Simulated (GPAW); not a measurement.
# Electron bands of LiBr

LiBr in the hexagonal space group P6₃mc; a = 4.140 Å and c = 6.693 Å. The bands below were calculated in GPAW with the LDA functional (a plane-wave cutoff of 600 eV). Dots are the computed points. Zero is the top of the valence band.

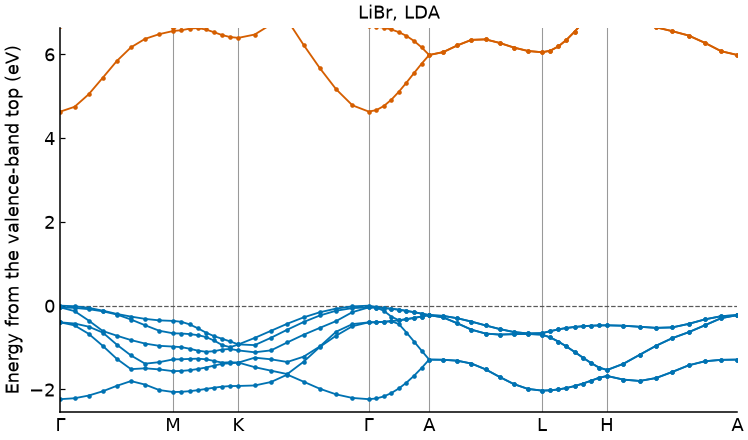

Both band edges lie at Γ on this path. The gap is 4.63 eV and direct on this path, to within 0.01 eV. The top valence bands (6 of them) reach down to −2.2 eV. Gaps from LDA tend to fall short of measured ones, often by a third or more. The run leaves out spin–orbit coupling, which splits some of these bands by up to a few tenths of an eV. LiBr normally takes another structure (Fm3̄m).

| point | highest filled (eV) | lowest empty (eV) | difference (eV) |
| --- | --- | --- | --- |
| Γ | 0.00 | 4.63 | 4.63 |
| M | −0.36 | 6.55 | 6.92 |
| K | −0.92 | 6.39 | 7.32 |
| A | −0.22 | 5.98 | 6.21 |
| L | −0.66 | 6.05 | 6.70 |
| H | −0.47 | 7.25 | 7.72 |

Some of these levels lie outside the frame of the plot.

Measured cost of this study's runs, whether or not they are used above (GPAW, LDA, LiBr, 4 atoms, cutoff 600 eV), all on 4 MPI ranks of Intel Xeon Platinum 8488C (Sapphire Rapids), shared host:

| run | k-mesh | wall time |
| --- | --- | --- |
| SCF | 6×6×4 | 6.7 s |
| bands | – | 11 s |

Each time is that of one step. Some steps read the files of earlier runs, which need not all be listed here.
